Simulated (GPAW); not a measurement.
# What local fields do to Be₂C

Be₂C (space group Fm3̄m, No. 225), a = 4.330 Å. The response was computed with PBE in GPAW, with local fields in the random-phase approximation (RPA), on a mesh of 16 × 16 × 16 k-points, with Lorentzian lines of 0.30 eV full width, widened afterwards by a Gaussian of 0.38 eV to dampen the ripples of the k-mesh.

An outer field makes the electrons answer unevenly within the cell, and that unevenness acts back on them. Leaving it out gives the dashed curve.

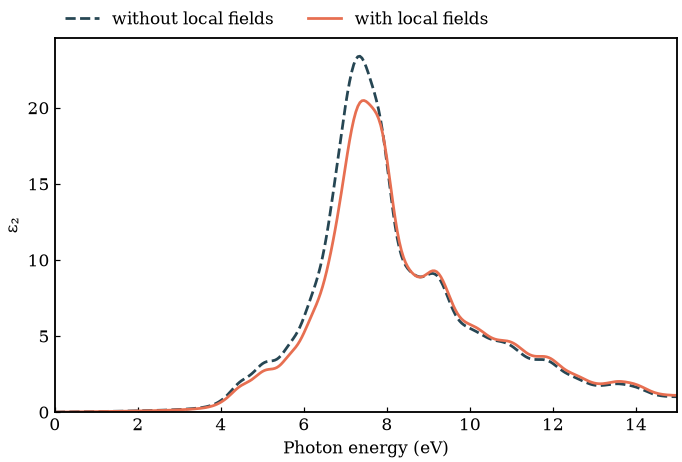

Local fields take the electrons' dielectric constant ε∞ from 7.11 to 6.66, a change of −6.3 %. Below 7.9 eV they shrink the area under ε₂ by 14 %; above it ε₂ grows, so strength moves to higher energies. The tallest peak of ε₂ stays near 7.5 eV while its height goes from 23.4 to 20.5.

Weak waves in the curves can still stem from the k-mesh. The attraction between electron and hole is left out; it would move strength to lower energies. The smallest gap of all, 1.13 eV on the mesh, is indirect; the weak absorption that sets in there needs phonons and is missing here. PBE as a rule gives too small gaps, so direct absorption probably starts at a higher energy in the real crystal.

Wall times in the study that this comes from, which may hold more runs than are used here (GPAW, PBE, Be2C, 3 atoms, cutoff 400 eV), all on 1 thread of Intel Xeon Platinum 8375C at 2.90GHz (Ice Lake), shared host:

| run | k-mesh | local-field cutoff | wall time |
| --- | --- | --- | --- |
| SCF | 9×9×9 | – | 5 s |
| states at fixed density | 16×16×16 | – | 18 s |
| dielectric function | 16×16×16 | 50 eV | 4.1 s |

Each time is that of one step. Some steps read the files of earlier runs, which need not all be listed here.
